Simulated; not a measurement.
# InH₄− (singlet): one geometry, many settings at a displaced geometry (v1)

Aim: run InH₄− (singlet) at one geometry under a spread of methods and options, and see what each costs and gives.

Computed with an electronic-structure code, Gaussian basis. Level: the settings change from run to run.

17 further runs of the same task are left out: 2 for a known fault of the program, 6 that didn't finish, 9 set aside as unsound or not needed.

**1. The geometry**

The geometry is a PBE0/def2-TZVPD stationary point (not a proven minimum) with its atoms shifted at random (size 0.040 Å). No spin-orbit coupling is included. Elements past krypton take def2 core potentials.

5 atoms, charge -1, spin multiplicity 1.

Atoms are counted from 1 here; the program's logs count them from 0.

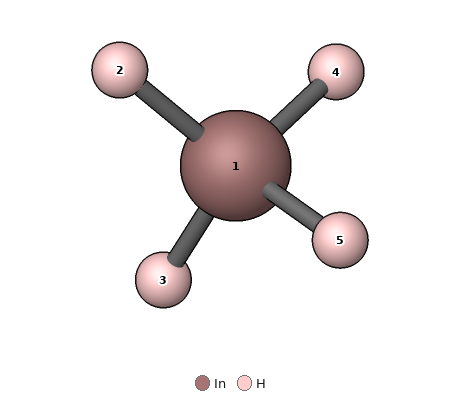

The structure; indium brown, hydrogen pink; atoms are numbered from 1 in the order of the file.

**2. CCSD(T) on RHF/def2-mTZVP**

File in.yaml:

```yaml
crystal:
  periodic: [false, false, false]
  atoms:
    - {symbol: In, position_ang: [0.000911, -0.000033, 0.001394]}
    - {symbol: H, position_ang: [1.030877, 1.014624, 1.021041]}
    - {symbol: H, position_ang: [-0.982759, -0.987666, 0.978427]}
    - {symbol: H, position_ang: [-1.085535, 1.011120, -1.053370]}
    - {symbol: H, position_ang: [0.933680, -1.034301, -1.104860]}
basis:
  gaussian: {orbitals: def2-mTZVP}
total_charge: -1
magnetization: {spin_polarized: false}
correlation: {method: ccsd_t, electrons: valence}
```

Started as:

```console
$ dft run in.yaml --threads 1 --pin off --events-out ev --progress --plain --max-ram 2393MiB
```

The program printed:

```text
Functional definition: HF
  name "HF"
  cite "Fock, Z. Phys. 61, 126 (1930) doi:10.1007/BF01340294"
  parent pbe
  exchange = exact_x
  correlation = 0
583 factors; integrals over basis functions are off by at most 1.6e-4 eV
mean field evaluation 1: about -5210.2786 eV, gradient 1.3e1 eV
mean field evaluation 2: about -5210.2807 eV, gradient 1.3e1 eV
mean field evaluation 4: about -5210.8793 eV, gradient 1.3e0 eV
mean field evaluation 8: about -5210.8875 eV, gradient 1.7e-4 eV
mean field -5210.88754719 eV, -191.4965852929 hartree, gradient 1.3e-6 eV, S^2 0.000000; 0 other end points of the search recorded, 0 dependent functions left out
4 core orbitals not correlated: weight in the atoms' cores, before any rotation towards them, 1.000 or more for the frozen orbitals, at most 0.000 for the correlated occupied ones
reference -5210.88754719 eV, -191.4965852929 hartree; 9, 9 occupied and 35, 35 virtual orbitals, 583 factors
second order -3.67881669 eV of doubles, -0.00000000 eV of singles
cycle   1  -4.06886197 eV  change   -3.9e-1 eV  update   7.8e-2
cycle   2  -4.36752919 eV  change   -3.0e-1 eV  update   3.2e-2
cycle   3  -4.40315149 eV  change   -3.6e-2 eV  update   1.1e-2
cycle   4  -4.39800656 eV  change    5.1e-3 eV  update   3.2e-3
cycle   5  -4.39813341 eV  change   -1.3e-4 eV  update   7.3e-4
cycle   6  -4.39802525 eV  change    1.1e-4 eV  update   1.7e-4
cycle   7  -4.39801033 eV  change    1.5e-5 eV  update   5.2e-5
cycle   8  -4.39802284 eV  change   -1.3e-5 eV  update   1.2e-5
perturbative correction -0.12559416 eV, -0.0046155002 hartree
Total energy: -5215.41116419 eV, -191.6628251514 hartree
```

It took 2.5 s on 1 thread of AMD EPYC, shared host.

From the report: correlation -4.5236 eV; T1 0.016; largest double amplitude 0.04.

**3. CCSD(T) on RHF/def2-SVPD**

Changes to in.yaml since step 2:

```diff
@@ -9,3 +9,3 @@
 basis:
-  gaussian: {orbitals: def2-mTZVP}
+  gaussian: {orbitals: def2-SVPD}
 total_charge: -1
@@ -13 +13,3 @@
 correlation: {method: ccsd_t, electrons: valence}
+accuracy: high
+output: {forces: true}
```

Launched as before.

The program printed (excerpt; [...] marks lines left out):

```text
Functional definition: HF
  name "HF"
  cite "Fock, Z. Phys. 61, 126 (1930) doi:10.1007/BF01340294"
  parent pbe
[...]
1494 factors; integrals over basis functions are off by at most 2.4e-9 eV
[...]
mean field -5210.86098548 eV, -191.4956091678 hartree, gradient 9.7e-9 eV, S^2 0.000000; 0 other end points of the search recorded, 0 dependent functions left out
4 core orbitals not correlated: weight in the atoms' cores, before any rotation towards them, 1.000 or more for the frozen orbitals, at most 0.000 for the correlated occupied ones
reference -5210.86098548 eV, -191.4956091678 hartree; 9, 9 occupied and 51, 51 virtual orbitals, 1494 factors
second order -3.88333956 eV of doubles, -0.00000000 eV of singles
cycle   1  -4.47683542 eV  change   -5.9e-1 eV  update   6.9e-2
[...]
cycle  19  -4.75036892 eV  change   4.5e-10 eV  update   2.1e-9
perturbative correction -0.11672687 eV, -0.0042896333 hartree
[...]
Total energy: -5215.72808127 eV, -191.6744716391 hartree
Atom 0 at     0.000911    -0.000033     0.001394 Å, force     0.092903     0.519262    -0.751296 eV/Å
Atom 1 at     1.030877     1.014624     1.021041 Å, force     0.182887     0.160460     0.086272 eV/Å
Atom 2 at    -0.982759    -0.987666     0.978427 Å, force    -0.592598    -0.604123     0.637288 eV/Å
Atom 3 at    -1.085535     1.011120    -1.053370 Å, force     0.104324     0.016070     0.111654 eV/Å
Atom 4 at     0.933680    -1.034301    -1.104860 Å, force     0.212484    -0.091669    -0.083918 eV/Å
Dipole moment:     0.034099    -0.025907     0.087092 e Å
```

Run time: 36 s. Hardware: 1 thread of AMD EPYC, shared host; peak memory 0.4 GiB.

From the report: correlation -4.8671 eV; T1 0.010; largest double amplitude 0.03.

**4. CCSD(T) on RHF/def2-TZVP**

Changes to in.yaml since step 3:

```diff
@@ -9,7 +9,6 @@
 basis:
-  gaussian: {orbitals: def2-SVPD}
+  gaussian: {orbitals: def2-TZVP}
 total_charge: -1
 magnetization: {spin_polarized: false}
-correlation: {method: ccsd_t, electrons: valence}
-accuracy: high
+correlation: {method: ccsd_t, electrons: outside_noble_gas}
 output: {forces: true}
```

Launched as before.

The program printed (excerpt; [...] marks lines left out):

```text
Functional definition: HF
  name "HF"
  cite "Fock, Z. Phys. 61, 126 (1930) doi:10.1007/BF01340294"
  parent pbe
[...]
686 factors; integrals over basis functions are off by at most 7.8e-4 eV
[...]
mean field -5211.09763012 eV, -191.5043056982 hartree, gradient 1.7e-6 eV, S^2 0.000000; 0 other end points of the search recorded, 0 dependent functions left out
9 core orbitals not correlated: weight in the atoms' cores, before any rotation towards them, 0.994 or more for the frozen orbitals, at most 0.004 for the correlated occupied ones
reference -5211.09763012 eV, -191.5043056982 hartree; 4, 4 occupied and 61, 61 virtual orbitals, 686 factors
second order -2.93106321 eV of doubles, -0.00000000 eV of singles
cycle   1  -3.48950018 eV  change   -5.6e-1 eV  update   6.1e-2
[...]
cycle   8  -3.72086608 eV  change   -7.7e-6 eV  update   6.8e-6
perturbative correction -0.06479794 eV, -0.0023812805 hartree
[...]
Total energy: -5214.88329414 eV, -191.6434262850 hartree
Atom 0 at     0.000911    -0.000033     0.001394 Å, force     0.117322     0.574360    -0.802802 eV/Å
Atom 1 at     1.030877     1.014624     1.021041 Å, force     0.274346     0.250269     0.176461 eV/Å
Atom 2 at    -0.982759    -0.987666     0.978427 Å, force    -0.716141    -0.728295     0.760033 eV/Å
Atom 3 at    -1.085535     1.011120    -1.053370 Å, force     0.033631     0.081945     0.042887 eV/Å
Atom 4 at     0.933680    -1.034301    -1.104860 Å, force     0.290842    -0.178280    -0.176579 eV/Å
Dipole moment:     0.033331    -0.023101     0.081927 e Å
```

Wall time 10 s (1 thread of AMD EPYC, shared host).

From the report: correlation -3.7857 eV; T1 0.013; largest double amplitude 0.04.

**5. CISD/def2-SVP**

Changes to in.yaml since step 4:

```diff
@@ -9,6 +9,6 @@
 basis:
-  gaussian: {orbitals: def2-TZVP}
+  gaussian: {orbitals: def2-SVP}
 total_charge: -1
-magnetization: {spin_polarized: false}
-correlation: {method: ccsd_t, electrons: outside_noble_gas}
+correlation: {active_space: {ras: {orbitals: [13, 0, 33], electrons: 26, max_holes: 2, max_particles: 2}, fixed_orbitals: true}}
+scf: {lower_state_search: off}
 output: {forces: true}
```

The command is unchanged.

The program printed (excerpt; [...] marks lines left out):

```text
Functional definition: HF
  name "HF"
  cite "Fock, Z. Phys. 61, 126 (1930) doi:10.1007/BF01340294"
  parent pbe
[...]
543 factors; integrals over basis functions are off by at most 4.0e-4 eV
[...]
mean field -5210.75678451 eV, -191.4917798530 hartree, gradient 1.0e-6 eV, S^2 0.000000; 0 other end points of the search recorded, 0 dependent functions left out
reference -5210.75678451 eV, -191.4917798530 hartree; 13, 13 occupied and 33, 33 virtual orbitals, 543 factors
state -5215.20530504 eV, -191.6552599670 hartree
[...]
Total energy: -5215.20530504 eV, -191.6552599670 hartree
Atom 0 at     0.000911    -0.000033     0.001394 Å, force     0.081433     0.529598    -0.782117 eV/Å
Atom 1 at     1.030877     1.014624     1.021041 Å, force     0.171313     0.146949     0.070987 eV/Å
Atom 2 at    -0.982759    -0.987666     0.978427 Å, force    -0.587283    -0.600716     0.637669 eV/Å
Atom 3 at    -1.085535     1.011120    -1.053370 Å, force     0.129078    -0.000165     0.137150 eV/Å
Atom 4 at     0.933680    -1.034301    -1.104860 Å, force     0.205460    -0.075665    -0.063689 eV/Å
Dipole moment:     0.035017    -0.022183     0.083091 e Å
Checks for a lower state left out: starts, cluster_reference, orbital_swaps, neighbouring_geometries, increment
```

Wall time 44 s (1 thread of AMD EPYC, shared host); peak memory 0.32 GiB.

From the report: 267,268 determinants.

**6. NEVPT2(4,6)/def2-mTZVP**

Changes to in.yaml since step 5:

```diff
@@ -9,6 +9,6 @@
 basis:
-  gaussian: {orbitals: def2-SVP}
+  gaussian: {orbitals: def2-mTZVP, point_charges: [{charge: -1.00, position_ang: [5.446, -0.278, 0.816]}]}
 total_charge: -1
-correlation: {active_space: {ras: {orbitals: [13, 0, 33], electrons: 26, max_holes: 2, max_particles: 2}, fixed_orbitals: true}}
-scf: {lower_state_search: off}
+correlation: {method: sc_nevpt2, electrons: outside_noble_gas, active_space: {window: {electrons: 4, orbitals: 6}, states: [{multiplicity: 1, weights: [0.5, 0.5, 1]}, {multiplicity: 3, weights: [1]}], root: 2}}
+accuracy: high
 output: {forces: true}
```

The command is unchanged.

The program printed (excerpt; [...] marks lines left out):

```text
Functional definition: HF
  name "HF"
  cite "Fock, Z. Phys. 61, 126 (1930) doi:10.1007/BF01340294"
  parent pbe
[...]
1072 factors; integrals over basis functions are off by at most 3.1e-9 eV
[...]
mean field -5208.37587316 eV, -191.4042829745 hartree, gradient 1.1e-8 eV, S^2 0.000000; 0 other end points of the search recorded, 0 dependent functions left out
reference -5208.37587316 eV, -191.4042829745 hartree; 13, 13 occupied and 35, 35 virtual orbitals, 1072 factors
state -5208.88648518 eV, -191.4230476202 hartree
state -5203.01415360 eV, -191.2072434151 hartree
state -5202.84783195 eV, -191.2011312074 hartree
state -5208.88648518 eV, -191.4230476202 hartree; corrected -5210.49252426 eV, -191.4820684677 hartree
state -5203.01415360 eV, -191.2072434151 hartree; corrected -5204.36451864 eV, -191.2568684151 hartree
[...]
state -5208.88648518 eV, -191.4230476202 hartree; corrected -5210.49252426 eV, -191.4820684677 hartree
state -5203.01415360 eV, -191.2072434151 hartree; corrected -5204.36451864 eV, -191.2568684151 hartree
state -5202.84783195 eV, -191.2011312074 hartree; corrected -5204.17573139 eV, -191.2499306115 hartree
state -5203.38758439 eV, -191.2209667434 hartree; corrected -5204.73995553 eV, -191.2706654664 hartree
[...]
Total energy: -5204.17573139 eV, -191.2499306115 hartree
Atom 0 at     0.000911    -0.000033     0.001394 Å, force     0.060223     1.514437     2.004708 eV/Å
Atom 1 at     1.030877     1.014624     1.021041 Å, force    -0.059257    -0.011875    -0.280522 eV/Å
Atom 2 at    -0.982759    -0.987666     0.978427 Å, force    -0.604357    -0.756809     0.325531 eV/Å
Atom 3 at    -1.085535     1.011120    -1.053370 Å, force    -0.158045    -0.104446    -0.807970 eV/Å
Atom 4 at     0.933680    -1.034301    -1.104860 Å, force     0.437649    -0.549735    -1.282745 eV/Å
Dipole moment:    -0.001743    -0.323937    -0.248804 e Å
```

Run time: 30 s. Hardware: 1 thread of AMD EPYC, shared host.

From the report: 225 determinants; active occupations (of the averaged states) 1.93, 1.16, 0.52, 0.32, 0.05, 0.02.

**7. All runs side by side**

```
                                                                       level         correlated  functions  energy (eV)   time
                                                   CCSD(T) on RHF/def2-mTZVP            valence         48   -5215.4112  2.5 s
                                                    CCSD(T) on RHF/def2-SVPD            valence         64   -5215.7281   36 s
                                                    CCSD(T) on RHF/def2-TZVP  outside noble gas         74   -5214.8833   10 s
                                                               CISD/def2-SVP                all         46   -5215.2053   44 s
NEVPT2(4,6)/def2-mTZVP (excited root 2 of an average, beside a point charge)  outside noble gas         48   -5204.1757   30 s
```

**8. Results**

```
quantity                             value
    runs                                 5
quickest  CCSD(T) on RHF/def2-mTZVP, 2.5 s
 slowest               CISD/def2-SVP, 44 s
```

What this shows: Total energies in different bases, with other cores or another treatment of relativity can't be set against each other. CISD/def2-SVP took 17 times as long as CCSD(T) on RHF/def2-mTZVP; the jobs differ in more than the method.
